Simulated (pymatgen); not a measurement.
# Powder pattern of Ba₂HoSbO₆

Ba₂HoSbO₆ is cubic, space group Fm3̄m (No. 225). What is shown is a simulation from the crystal structure: neutrons of 1.494 Å, from 5° to 80°, kinematic theory, B factors of 0.6 to 1.1 Å². Lines under 1 % of the strongest are left out.

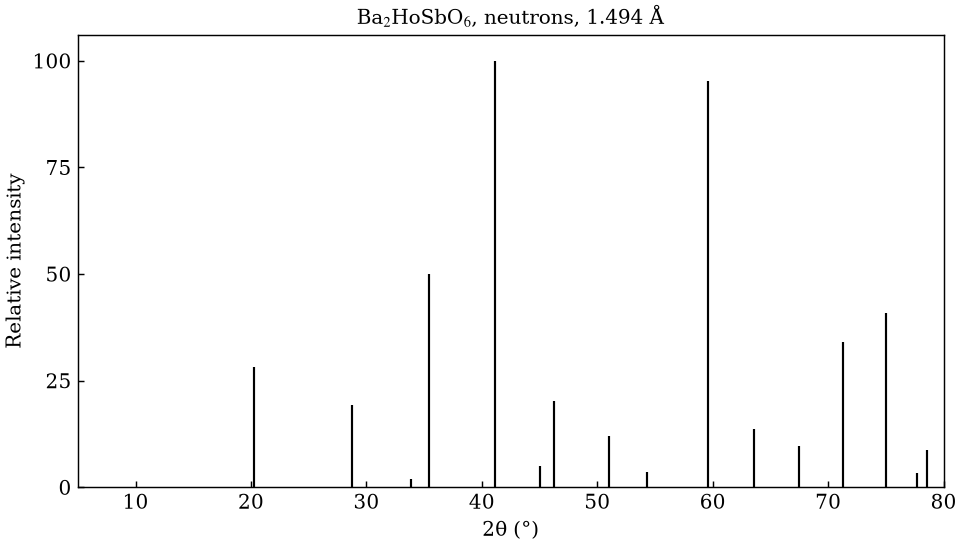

**What d belongs to the highest line, at 2θ = 41.14°?** d = λ / (2 sin θ) = 1.4940 / (2 × sin 20.570°) = 2.126 Å; the planes are (400).

**The line at 59.59° is (440). How long is the edge of the cubic cell?** a = d√32 = 1.503 × 5.657 = 8.50 Å.

**Where would the line at 59.59° stand with neutrons of 1.8 Å?** The spacing stays at 1.503 Å, so sin θ = 1.8 / (2 × 1.503) = 0.5988 and 2θ = 73.5°.

Measured cost: 2.1 s on 1 thread of Arm Neoverse N1, shared host (pymatgen, neutron powder pattern, Ba2HoSbO6).
